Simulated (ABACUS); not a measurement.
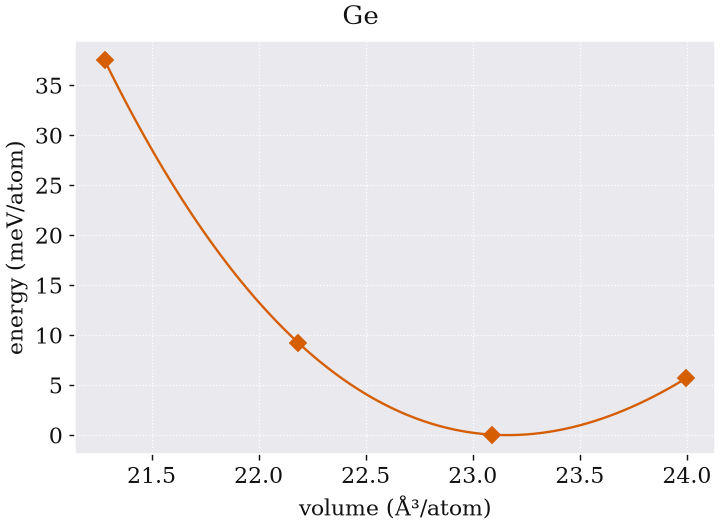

The picture above shows the energy against volume for Ge, space group Fd-3m (No. 227).

Structure:
```
Ge
1.0
     0.00000    2.82891    2.82891
     2.82891    0.00000    2.82891
     2.82891    2.82891    0.00000
Ge
2
Direct
  0.75000 0.75000 0.75000
  0.50000 0.50000 0.50000
```

Method: DFT in plane waves or numerical atomic orbitals with pseudopotentials, no spin polarisation; energies at scaled volumes of the given cell, shape and fractions fixed, counted from the fit's minimum, third-order Birch-Murnaghan fit (ABACUS 3.10.1). Level: PBEsol.

```json
{"setting": "k mesh", "value": "7×7×7"}
{"setting": "occupations", "value": "Fermi–Dirac"}
{"setting": "smearing width", "value": "0.05 eV"}
{"setting": "potentials", "value": "PseudoDojo NC SR 0.4.1 PBE standard"}
{"setting": "wave cutoff", "value": "1361 eV"}
{"setting": "density cutoff", "value": "5442 eV"}
{"setting": "program settings", "value": "basis DZP"}
```

From this curve and the settings, what does the calculation give for the pressure at the same points?

The pressure falls from 7.01 GPa at volume 21.28 Å³/atom to −2.17 GPa at 24.00 Å³/atom, and changes sign near 23.18 Å³/atom.

```csv
volume (Å³/atom),pressure (GPa)
21.28,7.01
22.19,3.16
23.09,0.24
24.00,-2.17
```

Caveats: home made orbitals.

Timing: 5 timed runs behind this (PBEsol equation of state; inputs of 2 atoms) took 4.2 to 18 s of wall time each (median 4.7 s), on 4 MPI ranks of Intel Xeon Platinum 8259CL (Skylake/Cascade Lake). Launch command: `OMP_NUM_THREADS=1 mpirun -np 4 abacus > log`. The hosts were shared with other jobs.
